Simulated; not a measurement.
# C₂H₈MoN₂O: a spread of methods and bases, part 2 of 2

Gaussian basis; the settings change from run to run. Earlier steps stand in the parts before.

## 7. HF/x2c-TZVPPall

Options: high accuracy.

Input file in.yaml:

```yaml
crystal:
  periodic: [false, false, false]
  atoms:
    - {symbol: C, position_ang: [-2.165539, 1.252231, -0.359516]}
    - {symbol: O, position_ang: [-0.994175, 0.602285, -0.766539]}
    - {symbol: Mo, position_ang: [0.609499, 0.058245, 0.026393]}
    - {symbol: C, position_ang: [0.841823, -2.033457, -0.169005]}
    - {symbol: N, position_ang: [2.009557, 0.710921, -0.744753]}
    - {symbol: N, position_ang: [0.627681, 0.331835, 1.734388]}
    - {symbol: H, position_ang: [-3.022891, 0.771578, -0.840038]}
    - {symbol: H, position_ang: [-2.139574, 2.301845, -0.669557]}
    - {symbol: H, position_ang: [-2.296040, 1.204855, 0.726668]}
    - {symbol: H, position_ang: [0.849543, -2.283317, -1.233569]}
    - {symbol: H, position_ang: [1.772110, -2.378774, 0.283035]}
    - {symbol: H, position_ang: [0.000437, -2.527983, 0.324107]}
    - {symbol: H, position_ang: [2.848576, 1.258244, -0.869055]}
    - {symbol: H, position_ang: [1.059012, 0.731482, 2.557450]}
basis:
  gaussian: {orbitals: x2c-TZVPPall}
hamiltonian: {xc: {name: HF}}
accuracy: high
output: {forces: true}
```

The run is started by

```console
> dft run in.yaml --threads 4 --pin off --events-out ev --progress --plain --max-ram 11315MiB
```

Standard output:

```text
Functional definition: HF
  name "HF"
  cite "Fock, Z. Phys. 61, 126 (1930) doi:10.1007/BF01340294"
  parent pbe
  exchange = exact_x
  correlation = 0
6092 factors; integrals over basis functions are off by at most 7.5e-8 eV
mean field evaluation 1: about -117286.9887 eV, gradient 7.4e1 eV
mean field evaluation 2: about -117287.2477 eV, gradient 7.4e1 eV
mean field evaluation 4: about -117296.6873 eV, gradient 1.5e1 eV
mean field evaluation 8: about -117297.1564 eV, gradient 1.2e0 eV
mean field evaluation 16: about -117297.1633 eV, gradient 2.3e-8 eV
mean field -117297.16328735 eV, -4310.5912439372 hartree, gradient 2.5e-8 eV, S^2 0.000000; 0 other end points of the search recorded, 0 dependent functions left out
the calculation of the forces begins
reference -117297.16328735 eV, -4310.5912439372 hartree; 42, 42 occupied and 304, 304 virtual orbitals, 6092 factors
Total energy: -117297.16328735 eV, -4310.5912439372 hartree
Relativity: scalar
Atom 0 at    -2.165539     1.252231    -0.359516 Å, force    -0.268976     0.065913    -0.072948 eV/Å
Atom 1 at    -0.994175     0.602285    -0.766539 Å, force     0.006274     0.003858     0.303904 eV/Å
Atom 2 at     0.609499     0.058245     0.026393 Å, force     1.182074     1.158024     0.725096 eV/Å
Atom 3 at     0.841823    -2.033457    -0.169005 Å, force     0.017294    -0.499306    -0.067279 eV/Å
Atom 4 at     2.009557     0.710921    -0.744753 Å, force    -0.570589    -0.104917     0.431465 eV/Å
Atom 5 at     0.627681     0.331835     1.734388 Å, force     0.185390     0.111336    -0.726126 eV/Å
Atom 6 at    -3.022891     0.771578    -0.840038 Å, force     0.302238     0.180743     0.186309 eV/Å
Atom 7 at    -2.139574     2.301845    -0.669557 Å, force     0.016335    -0.390332     0.122509 eV/Å
Atom 8 at    -2.296040     1.204855     0.726668 Å, force     0.073179     0.010588    -0.408192 eV/Å
Atom 9 at     0.849543    -2.283317    -1.233569 Å, force    -0.018830     0.026719     0.315276 eV/Å
Atom 10 at     1.772110    -2.378774     0.283035 Å, force    -0.297623     0.102460    -0.144653 eV/Å
Atom 11 at     0.000437    -2.527983     0.324107 Å, force     0.247245     0.098594    -0.168616 eV/Å
Atom 12 at     2.848576     1.258244    -0.869055 Å, force    -0.589426    -0.428245     0.116704 eV/Å
Atom 13 at     1.059012     0.731482     2.557450 Å, force    -0.284585    -0.335436    -0.613449 eV/Å
Dipole moment:    -0.041378     0.166955     0.175215 e Å
```

Wall time 57 s (4 threads of Arm Neoverse V2, shared host); peak memory 4.1 GiB.

Largest force 1.807 eV/Å, dipole 1.18 D.

## 8. wB97X/def2-SVPD

Options: high accuracy.

Edit in.yaml of step 7 so:

```diff
@@ -18,4 +18,4 @@
 basis:
-  gaussian: {orbitals: x2c-TZVPPall}
-hamiltonian: {xc: {name: HF}}
+  gaussian: {orbitals: def2-SVPD}
+hamiltonian: {xc: {name: wB97X}}
 accuracy: high
```

The command is unchanged.

Standard output:

```text
Functional definition: wB97X
  name "wB97X"
  cite "Chai & Head-Gordon, J. Chem. Phys. 128, 084106 (2008) doi:10.1063/1.2834918"
  cite "Becke, J. Chem. Phys. 107, 8554 (1997) doi:10.1063/1.475007"
  parameter omega = 0.3/bohr
  parameter cx = 0.157706
  parameter cx1 = 0.726479
  parameter cx2 = 1.04760
  parameter cx3 = -5.70635
  parameter cx4 = 13.2794
  parameter css1 = -4.33879
  parameter css2 = 18.2308
  parameter css3 = -31.7430
  parameter css4 = 17.2901
  parameter cos1 = 2.37031
  parameter cos2 = -11.3995
  parameter cos3 = 6.58405
  parameter cos4 = -3.78132
  # The coefficients of nought are those of the uniform gas.
  exchange = spin_sum(e_x_unif_sr(omega)*poly(b97_u_x, 1 - cx, cx1, cx2, cx3, cx4)) + cx*exact_x_sr(omega)
      + exact_x_lr(omega)
  correlation = spin_sum(e_c_pw_same_spin*poly(b97_u_same, 1, css1, css2, css3, css4))
      + integral(e_c_pw_opposite_spin*poly(b97_u_opposite, 1, cos1, cos2, cos3, cos4))
4156 factors; integrals over basis functions are off by at most 3.2e-9 eV
708 factors; integrals over basis functions are off by at most 1.9e-9 eV
mean field evaluation 1: about -9066.9532 eV, gradient 8.5e1 eV
mean field evaluation 2: about -9033.2062 eV, gradient 1.6e2 eV
mean field evaluation 4: about -9080.8077 eV, gradient 7.2e0 eV
mean field evaluation 8: about -9081.0622 eV, gradient 6.8e-1 eV
mean field evaluation 16: about -9081.0638 eV, gradient 9.6e-4 eV
mean field evaluation 32: about -9081.0638 eV, gradient 5.4e-8 eV
mean field -9081.06376500 eV, -333.7229379976 hartree, gradient 5.4e-8 eV, S^2 0.000000; 0 other end points of the search recorded, 0 dependent functions left out
the calculation of the forces begins
reference -9081.06375918 eV, -333.7229377836 hartree; 28, 28 occupied and 173, 173 virtual orbitals, 4156 factors
Total energy: -9081.06375918 eV, -333.7229377836 hartree
Atom 0 at    -2.165539     1.252231    -0.359516 Å, force    -0.019765    -0.032114    -0.094177 eV/Å
Atom 1 at    -0.994175     0.602285    -0.766539 Å, force    -0.011886     0.007922    -0.069414 eV/Å
Atom 2 at     0.609499     0.058245     0.026393 Å, force     0.431265     0.061539     0.206877 eV/Å
Atom 3 at     0.841823    -2.033457    -0.169005 Å, force    -0.054151     0.273482     0.015048 eV/Å
Atom 4 at     2.009557     0.710921    -0.744753 Å, force    -0.352534    -0.150007     0.147466 eV/Å
Atom 5 at     0.627681     0.331835     1.734388 Å, force    -0.057609    -0.053382    -0.388668 eV/Å
Atom 6 at    -3.022891     0.771578    -0.840038 Å, force    -0.180565    -0.092405    -0.084728 eV/Å
Atom 7 at    -2.139574     2.301845    -0.669557 Å, force     0.011681     0.207509    -0.060587 eV/Å
Atom 8 at    -2.296040     1.204855     0.726668 Å, force    -0.005543    -0.020194     0.238561 eV/Å
Atom 9 at     0.849543    -2.283317    -1.233569 Å, force    -0.002291    -0.085329    -0.236778 eV/Å
Atom 10 at     1.772110    -2.378774     0.283035 Å, force     0.218142    -0.105404     0.102902 eV/Å
Atom 11 at     0.000437    -2.527983     0.324107 Å, force    -0.182204    -0.139593     0.099976 eV/Å
Atom 12 at     2.848576     1.258244    -0.869055 Å, force     0.138141     0.073821    -0.009674 eV/Å
Atom 13 at     1.059012     0.731482     2.557450 Å, force     0.067318     0.054155     0.133194 eV/Å
Dipole moment:    -0.054391     0.210554     0.174030 e Å
```

It took 50 s on 4 threads of Arm Neoverse V2, shared host; peak memory 2 GiB.

Largest force 0.482 eV/Å, dipole 1.34 D.

## 9. rPW86-PBE/def2-SVP

Set apart from the defaults: charge +1, multiplicity 2, atoms shaken by 0.08 Å, D3(BJ) with three-body dispersion, the search for lower states set to light.

Input file in.yaml:

```yaml
crystal:
  periodic: [false, false, false]
  atoms:
    - {symbol: C, position_ang: [-1.991162, 1.291019, -0.415927]}
    - {symbol: O, position_ang: [-0.960489, 0.444894, -0.878031]}
    - {symbol: Mo, position_ang: [0.546879, 0.141926, 0.008899]}
    - {symbol: C, position_ang: [0.877968, -2.016923, -0.156711]}
    - {symbol: N, position_ang: [2.009193, 0.739648, -0.905433]}
    - {symbol: N, position_ang: [0.619582, 0.220284, 1.764721]}
    - {symbol: H, position_ang: [-3.054411, 0.782380, -0.753004]}
    - {symbol: H, position_ang: [-2.075874, 2.310797, -0.676739]}
    - {symbol: H, position_ang: [-2.469904, 1.083546, 0.853636]}
    - {symbol: H, position_ang: [0.895344, -2.201566, -1.189024]}
    - {symbol: H, position_ang: [1.845358, -2.398822, 0.288432]}
    - {symbol: H, position_ang: [0.004861, -2.629319, 0.278475]}
    - {symbol: H, position_ang: [2.878502, 1.307776, -0.981985]}
    - {symbol: H, position_ang: [0.971104, 0.673180, 2.657994]}
basis:
  gaussian: {orbitals: def2-SVP}
total_charge: 1
magnetization: {spin_polarized: true, initial_magnetization: 1}
hamiltonian: {xc: {name: rPW86-PBE}, dispersion: d3bjatm}
scf: {lower_state_search: light}
output: {forces: true}
```

The command is unchanged.

Standard output:

```text
Functional definition: rPW86-PBE
  name "rPW86-PBE"
  cite "Murray, Lee & Langreth, J. Chem. Theory Comput. 5, 2754 (2009) doi:10.1021/ct900365q"
  cite "Perdew, Burke & Ernzerhof, Phys. Rev. Lett. 77, 3865 (1996) doi:10.1103/PhysRevLett.77.3865"
  parent pbe
  exchange = rpw86_x
  correlation = pbe_c
1570 factors; their error is unknown
mean field evaluation 1: about -9051.9986 eV, gradient 9.6e1 eV
mean field evaluation 2: about -8779.5234 eV, gradient 2.1e2 eV
mean field evaluation 4: about -9077.2982 eV, gradient 5.7e1 eV
mean field evaluation 8: about -9090.8371 eV, gradient 1.2e1 eV
mean field evaluation 16: about -9091.7063 eV, gradient 9.9e-2 eV
mean field evaluation 32: about -9091.6396 eV, gradient 7.3e-5 eV
mean field evaluation 64: about -9091.5349 eV, gradient 3.1e0 eV
mean field -9091.63960386 eV, -334.1115929070 hartree, gradient 3.0e-6 eV, S^2 0.766475; 6 other end points of the search recorded, 0 dependent functions left out
the calculation of the forces begins
reference -9091.63977000 eV, -334.1115990128 hartree; 28, 27 occupied and 113, 114 virtual orbitals, 1570 factors
Total energy: -9091.98616103 eV, -334.1243286484 hartree
Atom 0 at    -1.991162     1.291019    -0.415927 Å, force    -5.551204    -4.363208     2.546370 eV/Å
Atom 1 at    -0.960489     0.444894    -0.878031 Å, force    -3.485915     2.300230    -0.384468 eV/Å
Atom 2 at     0.546879     0.141926     0.008899 Å, force     4.382321    -4.017274     1.677546 eV/Å
Atom 3 at     0.877968    -2.016923    -0.156711 Å, force    -0.626250    -0.149117     2.242944 eV/Å
Atom 4 at     2.009193     0.739648    -0.905433 Å, force     0.367763     0.758302     0.082303 eV/Å
Atom 5 at     0.619582     0.220284     1.764721 Å, force    -0.201593     2.025675     0.496899 eV/Å
Atom 6 at    -3.054411     0.782380    -0.753004 Å, force     2.113272     0.983736     0.019348 eV/Å
Atom 7 at    -2.075874     2.310797    -0.676739 Å, force     0.913548     1.755873    -0.506529 eV/Å
Atom 8 at    -2.469904     1.083546     0.853636 Å, force     2.131212     0.619130    -2.900506 eV/Å
Atom 9 at     0.895344    -2.201566    -1.189024 Å, force     0.119073    -0.277115    -2.265252 eV/Å
Atom 10 at     1.845358    -2.398822     0.288432 Å, force    -0.594722     0.585282    -0.083782 eV/Å
Atom 11 at     0.004861    -2.629319     0.278475 Å, force     0.865803     0.957620    -0.177296 eV/Å
Atom 12 at     2.878502     1.307776    -0.981985 Å, force    -0.161644    -0.251336    -0.059374 eV/Å
Atom 13 at     0.971104     0.673180     2.657994 Å, force    -0.271665    -0.927799    -0.688203 eV/Å
Dipole moment:    -0.190378     0.481344     0.209214 e Å
```

Wall time 25 s (4 threads of Arm Neoverse V2, shared host).

Largest force 7.506 eV/Å, ⟨S²⟩ 0.766.

## 10. The runs in one table

```csv
level,charge,multiplicity,geometry,functions,energy (eV),time
BHLYP/def2-SVP,-1,2,scaled,141,-9070.758,13 s
PBE-QIDH/def2-mTZVPP,0,1,relaxed,183,-9080.142,16 s
r2SCAN/def2-SVP,0,1,shaken,141,-9061.588,14 s
wB97X-V/ANO-RCC-VTZP,0,1,relaxed,330,-117393.066,40 s
wPBEh/def2-mTZVP,1,2,relaxed,157,-9073.500,18 s
HF/x2c-TZVPPall,0,1,relaxed,346,-117297.163,57 s
wB97X/def2-SVPD,0,1,relaxed,201,-9081.064,50 s
rPW86-PBE/def2-SVP,1,2,shaken,141,-9091.986,25 s
```

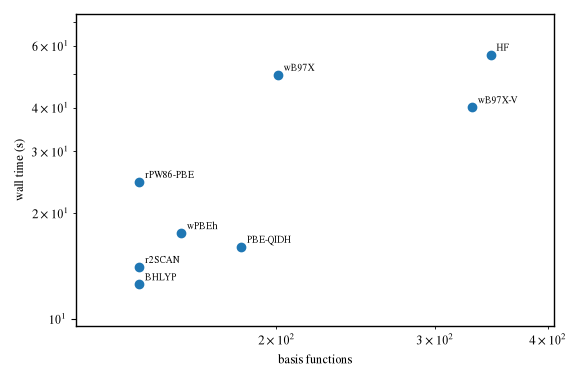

Wall time against the number of basis functions (shared host).

## 11. Outcome

The summary covers parts 1 to 2.

| quantity | value |
| --- | --- |
| runs | 8 |
| quickest | BHLYP/def2-SVP, 13 s |
| slowest | HF/x2c-TZVPPall, 57 s |
| spread of total energies, same state and geometry | 108312.9 eV |
| dipole, same state and geometry | 1.18 to 1.64 D |

HF/x2c-TZVPPall took 5 times as long as BHLYP/def2-SVP. The jobs differ in tasks and options as well as level. Total energies at one charge and spin differ by 108313 eV between levels, so only differences within one level mean anything. Some of these runs are scalar-relativistic and others not, which shifts the totals of all-electron atoms past neon by several eV an atom and more; core potentials, where a basis has them, take the core out of the total altogether. At the PBE0-D4/def2-TZVP geometry and in the same state, the sound runs without point charges leave forces up to 1.81 eV/Å (HF/x2c-TZVPPall). At that geometry and state the dipole changes by 39 % between the lowest and highest value.
